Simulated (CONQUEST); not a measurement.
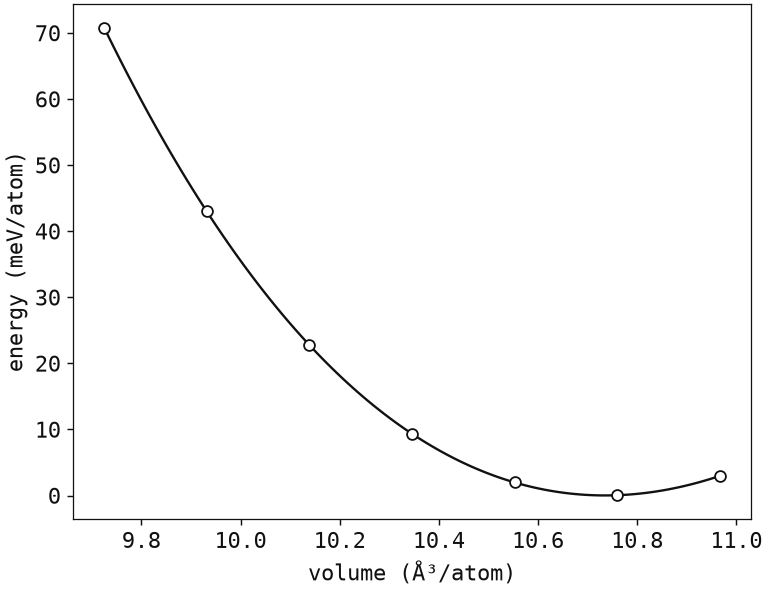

Plotted: energy against volume for SiC, space group F-43m (No. 216).

Cell as given: a = 3.082 Å, b = 3.082 Å, c = 4.358 Å, α = 90.00°, β = 90.00°, γ = 90.00°; 4 atoms.

Computed with CONQUEST 1.3: DFT in numerical atomic orbitals with pseudopotentials, no spin polarisation; energies at scaled volumes of the given cell, shape and fractions fixed, counted from the fit's minimum, third-order Birch-Murnaghan fit. Level: SOGGA.

- k mesh: 6×6×4
- occupations: Fermi–Dirac
- smearing width: 0.05 eV
- potentials: PseudoDojo NC PBEsol
- program settings: basis SZP, grid points 32,32,40

**How stiff is the solid, and where is its volume at rest?**

A third-order Birch–Murnaghan fit gives V0 = 10.73 Å³/atom, B0 = 197 GPa and B′ = 4.8.

Keep in mind: potential of other functional; small atomic basis.

The computed values:

| volume (Å³/atom) | energy (meV/atom) |
| --- | --- |
| 9.73 | 70.79 |
| 9.93 | 43.03 |
| 10.14 | 22.73 |
| 10.35 | 9.31 |
| 10.55 | 2.03 |
| 10.76 | 0.01 |
| 10.97 | 2.95 |

The SOGGA equation of state behind this took 2.6 min of wall time on one thread of Intel Xeon Platinum 8375C (Ice Lake). The host was shared, so the time is rough.
